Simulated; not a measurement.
# 1H-MoS₂ bilayer: density of states by element and shell

1H-MoS₂ bilayer; a = 3.169 Å in the plane. A PBEsol calculation by the program (a plane-wave cutoff of 420 eV and 12 × 12 × 1 k-points). The curves are smoothed (Gaussian, σ = 0.13 eV). Zero is the top of the valence band.

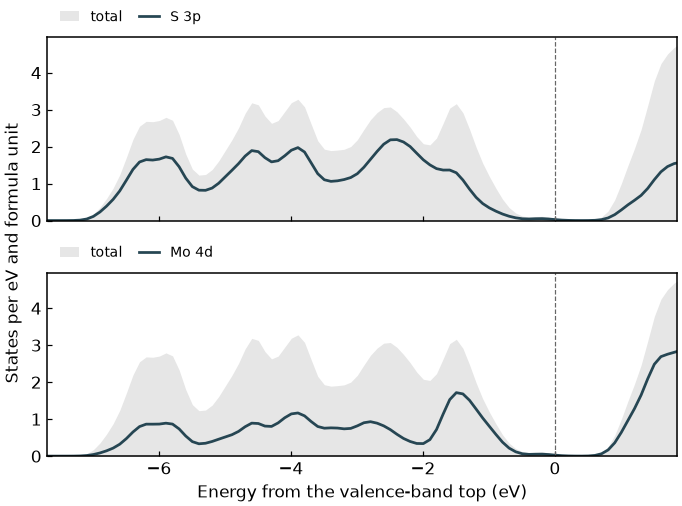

The uppermost 1 eV of the filled states is mostly Mo 4d (63 %) with S 3p (32 %). Above the gap of 0.9 eV, the first 1.5 eV of empty states are mainly Mo 4d (63 %) with S 3p (31 %). The highest peak of filled states in the plot, at about −3.9 eV, is a mix of S 3p (60 %) and Mo 4d (36 %).

PBEsol as a rule gives too small a gap.

Measured cost: 6 s on 4 threads of Intel Xeon Platinum 8488C (Sapphire Rapids), shared host (SCF, states at listed k-points, fields at the nuclei and DOS, PBEsol, MoS2, 6 atoms, k-mesh 12×12×1, cutoff 420 eV).
